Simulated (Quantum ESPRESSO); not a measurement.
# Which phonons couple to the electrons of Pb

Lead (Pb) in the cubic space group Fm3̄m, a = 5.049 Å. Computed with PBE in Quantum ESPRESSO: phonons by linear response on 4 × 4 × 4 wavevectors, at the computed lattice constants.

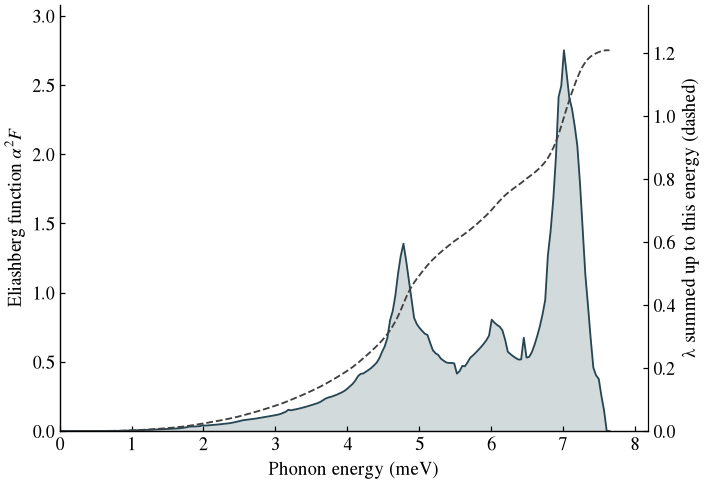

α²F counts the phonons at each energy, weighted by how strongly they scatter electrons at the Fermi level; λ is twice the integral of α²F(ω)/ω. The dashed line ends at λ = 1.21. Phonons under 5.5 meV supply half of it. The logarithmic mean of the phonon energies, weighted by the coupling, is 5.2 meV.

Spin–orbit coupling is left out; with Pb in the crystal it can change these values noticeably.

Measured cost of this study's runs, whether or not they are used above (PBE, Pb, 1 atom, k-mesh 12×12×12, cutoff 62 Ry, q-mesh 4×4×4), on shared hosts:

| program | run | hardware | wall time |
| --- | --- | --- | --- |
| Quantum ESPRESSO's ph.x | phonons by linear response | 4 MPI ranks of Intel Xeon at 2.70GHz | 39 min |
| Quantum ESPRESSO's matdyn.x | phonon density of states, Eliashberg function | 1 thread of Intel Xeon at 2.70GHz | 7.4 s |

Each time is that of one step. Some steps read the files of earlier runs, which need not all be listed here.

[This study's Quantum ESPRESSO runs used version 7.5.]
